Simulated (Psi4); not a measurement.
# HF/6-31G(d) (spherical functions) run of C5H6 (cyclopentadiene)

What is the vertical singlet–triplet gap of C5H6 (cyclopentadiene) at HF/6-31G* (spherical functions)? 

Program for the calculation: Psi4 1.11.

2 further runs of the same task are left out: 2 set aside as unsound or not needed.

**Measured values to compare with.**

From NIST CCCBDB, for the gas: dipole moment 0.42 D.

The runs below are set against these values where they give the same quantity.

### Step 1. The molecule

C5H6: 11 atoms, total charge 0, spin state singlet. SMILES: `C1=CCC=C1`. The coordinates come from a PBE0-D4/def2-TZVP relaxation.

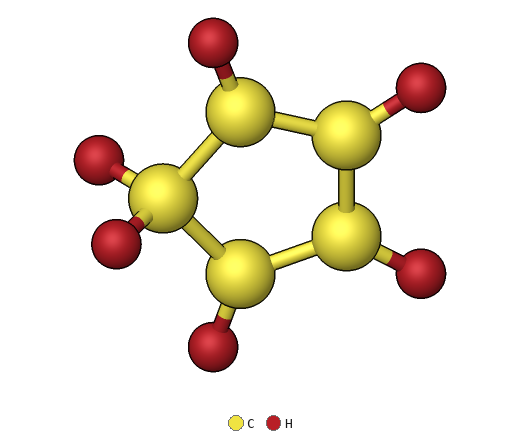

The structure, seen from a chosen angle (carbon yellow, hydrogen red).

### Step 2. A single-point energy at HF/6-31G(d) (spherical functions)

Input file job.inp:

```
memory 1600 MB

molecule {
  0 1
  C
  C 1 R2
  C 2 R3 1 A3
  C 3 R4 2 A4 1 D4
  C 4 R5 3 A5 2 D5
  H 1 R6 2 A6 3 D6
  H 2 R7 1 A7 6 D7
  H 3 R8 2 A8 7 D8
  H 3 R9 8 A9 2 D9
  H 4 R10 5 A10 1 D10
  H 5 R11 4 A11 10 D11

  R2 = 1.342102
  R3 = 1.492525
  A3 = 109.07133
  R4 = 1.492526
  A4 = 103.42467
  D4 = 0.03115
  R5 = 1.342102
  A5 = 109.07015
  D5 = -0.01613
  R6 = 1.082399
  A6 = 126.12314
  D6 = 179.96543
  R7 = 1.08126
  A7 = 126.81231
  D7 = -0.01179
  R8 = 1.097976
  A8 = 111.96016
  D8 = 59.28818
  R9 = 1.098072
  A9 = 105.79836
  D9 = 122.18419
  R10 = 1.081241
  A10 = 126.81204
  D10 = 179.97972
  R11 = 1.082452
  A11 = 126.12143
  D11 = 0.0085
  symmetry c1
}

set {
  basis 6-31G*
  puream true
  e_convergence 1e-09
  d_convergence 1e-08
  scf_type pk
}

e, wfn = energy('scf', return_wfn=True)
oeprop(wfn, 'MULLIKEN_CHARGES', 'QUADRUPOLE', 'WIBERG_LOWDIN_INDICES', title='SCF')
print_variables()
```

Run with:

```bash
$ psi4 -i job.inp -o job.out -n 1
```

job.out:

```text
[...]
  Running in c1 symmetry.
[...]
  Nuclear repulsion =  157.413910883216829
[...]
  Multiplicity = 1
[...]
  Nalpha       = 18
  Nbeta        = 18
[...]
    Number of basis functions: 82
[...]
   @RHF iter   1:  -192.68722030594927   -4.48406e-01   4.61696e-03 DIIS/ADIIS
[...]
   @RHF iter  11:  -192.78999553987836   -5.05906e-12   6.00519e-09 DIIS
[...]
    Orbital Energies [Eh]
    ---------------------
    Doubly Occupied:
       1A    -11.222156     2A    -11.220533     3A    -11.219908
       4A    -11.218120     5A    -11.218046     6A     -1.149116
       7A     -0.959183     8A     -0.951565     9A     -0.749438
      10A     -0.721896    11A     -0.691304    12A     -0.588632
      13A     -0.554950    14A     -0.522008    15A     -0.503731
      16A     -0.498728    17A     -0.407203    18A     -0.301327
[...]
  @RHF Final Energy:  -192.78999553987836
   => Energetics <=
    Nuclear Repulsion Energy =            157.4139108832168290
    One-Electron Energy =                -571.0121256053591878
    Two-Electron Energy =                 220.8082191822639970
    Total Energy =                       -192.7899955398783618
[...]
 Multipole Moments:
 ------------------------------------------------------------------------------------
     Multipole            Electronic (a.u.)      Nuclear  (a.u.)        Total (a.u.)
 ------------------------------------------------------------------------------------
 L = 1.  Multiply by 2.5417464519 to convert [e a0] to [Debye]
 Dipole X            :          0.0003094           -0.0006390           -0.0003296
 Dipole Y            :          0.3614941           -0.4048860           -0.0433919
 Dipole Z            :         -1.0371002            1.1616506            0.1245504
 Magnitude           :                                                    0.1318931
 L = 2.  Multiply by 1.3450342976 to convert [e a0^2] to [Debye ang]
 Quadrupole XX       :        -30.0191595            5.4776801          -24.5414794
 Quadrupole XY       :          0.0405130           -0.0414650           -0.0009520
[...]
  Mulliken Charges: (a.u.)
   Center  Symbol    Alpha    Beta     Spin     Total
       1     C     3.09592  3.09592  0.00000 -0.19184
       2     C     3.09992  3.09992  0.00000 -0.19984
       3     C     3.19021  3.19021  0.00000 -0.38043
       4     C     3.09992  3.09992  0.00000 -0.19984
       5     C     3.09592  3.09592  0.00000 -0.19184
       6     H     0.40177  0.40177  0.00000  0.19646
       7     H     0.40271  0.40271  0.00000  0.19458
       8     H     0.40456  0.40456  0.00000  0.19089
       9     H     0.40459  0.40459  0.00000  0.19082
      10     H     0.40271  0.40271  0.00000  0.19458
      11     H     0.40177  0.40177  0.00000  0.19645
[...]
```

Run time: 2.6 s. Hardware: 1 thread of Intel Xeon 6975P-C (Granite Rapids), shared host; peak memory 0.27 GiB.

### Step 3. The triplet: energy and forces at UHF/6-31G(d) (spherical functions)

Input file c5h6.in:

```
memory 1600 mb

molecule {
  0 3
  C     -2.25047484     0.82316470    -0.47847865
  C     -1.37572062     0.02910178     1.76576009
  C      1.31524938    -0.76496114     1.47738788
  C      1.84418373    -0.30613563    -1.25477815
  C     -0.24453056     0.61491688    -2.35988998
  H     -4.13755535     1.51310371    -0.86152614
  H     -2.40996773    -0.04459754     3.52641792
  H      1.59776344    -2.75314199     1.99933024
  H      2.58155486     0.32711159     2.70608781
  H      3.64263608    -0.67501017    -2.15164217
  H     -0.43955030     1.12911136    -4.33011844
  units bohr
  symmetry c1
  no_reorient
  no_com
}

set {
  basis         6-31G*
  reference     uhf
  puream        true
  e_convergence 1e-09
  d_convergence 1e-08
  scf_type      pk
  maxiter       100
}

E, wfn = gradient('scf', return_wfn=True)
oeprop(wfn, 'MAYER_INDICES', 'QUADRUPOLE', 'MULLIKEN_CHARGES', title='SCF')
```

Run with:

```bash
$ psi4 c5h6.in c5h6.out -n 1
```

c5h6.out:

```text
[...]
  Running in c1 symmetry.
[...]
  Nuclear repulsion =  157.413912428187160
[...]
  Multiplicity = 3
[...]
  Nalpha       = 19
  Nbeta        = 17
[...]
    Number of basis functions: 82
[...]
   @UHF iter   1:  -192.58739930957168   -3.48585e-01   4.39202e-03 ADIIS/DIIS
[...]
   @UHF iter  15:  -192.69005392196573   -6.87805e-12   8.23613e-09 DIIS
[...]
   @S^2 Observed:                2.022520876E+00
[...]
  @UHF Final Energy:  -192.69005392196573
   => Energetics <=
    Nuclear Repulsion Energy =            157.4139124281871602
    One-Electron Energy =                -570.7878538324000601
    Two-Electron Energy =                 220.6838874822472008
    Total Energy =                       -192.6900539219657276
  UHF NO Occupations:
  HONO-2 :   17  A 1.9971482
  HONO-1 :   18  A 1.0000000
[...]
  -Total Gradient:
     Atom            X                  Y                   Z
    ------   -----------------  -----------------  -----------------
       1       -0.019811395139    -0.033463701668     0.173300022642
       2       -0.030709988156     0.031630715667    -0.094938246555
       3       -0.023861026325     0.013669499735    -0.026960424528
       4       -0.088928875940     0.037688100328    -0.040316768719
       5        0.169435683946    -0.053115419258    -0.004151204294
       6       -0.007100481744     0.002103720833     0.000647754849
       7       -0.003695156616    -0.000088928271     0.005521840026
       8       -0.002041050649    -0.002127541447    -0.001931213783
       9       -0.000240857355     0.003521541009    -0.000647524110
      10        0.005669891984    -0.001063032673    -0.003270557031
      11        0.001283255994     0.001245045746    -0.007253678499
[...]
 Multipole Moments:
 ------------------------------------------------------------------------------------
     Multipole            Electronic (a.u.)      Nuclear  (a.u.)        Total (a.u.)
 ------------------------------------------------------------------------------------
 L = 1.  Multiply by 2.5417464519 to convert [e a0] to [Debye]
 Dipole X            :          3.4316997           -3.4328765           -0.0011768
 Dipole Y            :         -1.8727351            1.8730965            0.0003614
 Dipole Z            :          4.2101521           -4.2114436           -0.0012915
 Magnitude           :                                                    0.0017842
 L = 2.  Multiply by 1.3450342976 to convert [e a0^2] to [Debye ang]
 Quadrupole XX       :       -139.7558832          118.4941882          -21.2616950
 Quadrupole XY       :         33.5393471          -34.3441925           -0.8048454
[...]
```

Wall time 4.8 s (1 thread of Intel Xeon 6975P-C (Granite Rapids), shared host); peak memory 0.27 GiB.

### Step 4. What came out

Level: HF/6-31G* (spherical functions).

| quantity | value |
| --- | --- |
| singlet: total energy | -192.79000 Eh |
| singlet: dipole moment | 0.34 D |
| singlet: HOMO energy | -8.20 eV |
| singlet: LUMO energy | 3.79 eV |
| singlet: HOMO–LUMO gap | 11.99 eV |
| triplet: total energy | -192.69005 Eh |
| triplet: dipole moment | 0.00 D |
| triplet: HOMO energy (highest over α and β) | -5.14 eV |
| triplet: LUMO energy (lowest over α and β) | 1.21 eV |
| triplet: ⟨S²⟩ | 2.023 |
| triplet: largest force on an atom | 9.133 eV/Å |
| vertical energy of the triplet above the singlet | 2.720 eV |

**Reading.** At this shape the triplet lies 2.72 eV (262 kJ/mol) above the singlet. At HF/6-31G*: Experiment gives 0.42 D for the dipole moment (NIST CCCBDB), so the computed value is 0.08 D (20 %) too low. Mulliken charges (triplet) run from -0.35 on C3 to +0.20 on H6.
